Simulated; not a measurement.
# Al vacancy in AlBO₃: how the atoms around it move

An Al vacancy in AlBO₃, a crystal with space group R3̄c: neutral, in a supercell of 79 atoms whose total spin moment was set to 1 μB. The atoms were relaxed with PBEsol.

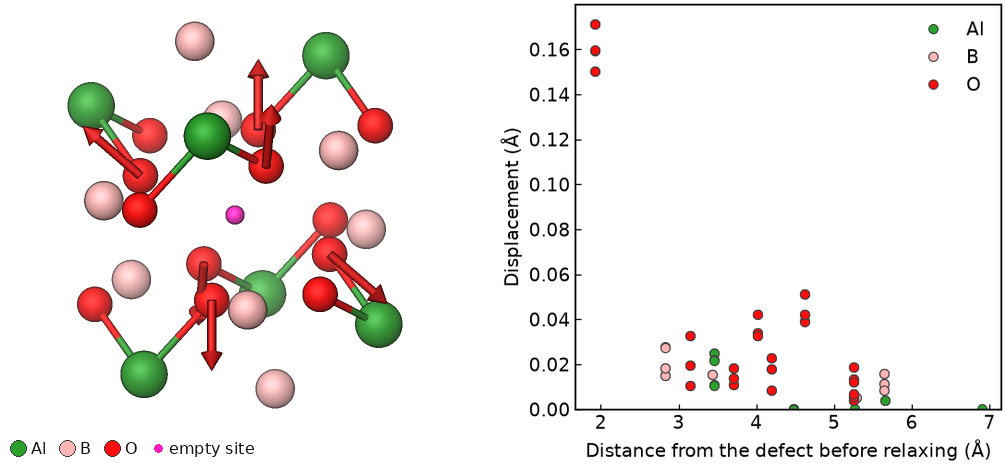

Left: the surroundings of the defect before relaxing, with arrows 9 times as long as the displacements. Right: how far each atom moves.

The nearest neighbours of the empty site are six O. Their distance from it grows from 1.93 to 2.08 Å on average. The largest displacement is 0.17 Å; beyond 4.5 Å, half the shortest distance between a defect and its periodic image, no atom moves by more than 0.06 Å.

Measured cost: 3.4 min on 4 threads of Arm Neoverse V1, shared host (relaxation of atoms, PBEsol, spin-polarised, Al15B16O48, 79 atoms, k-mesh 1×1×1, cutoff 420 eV).
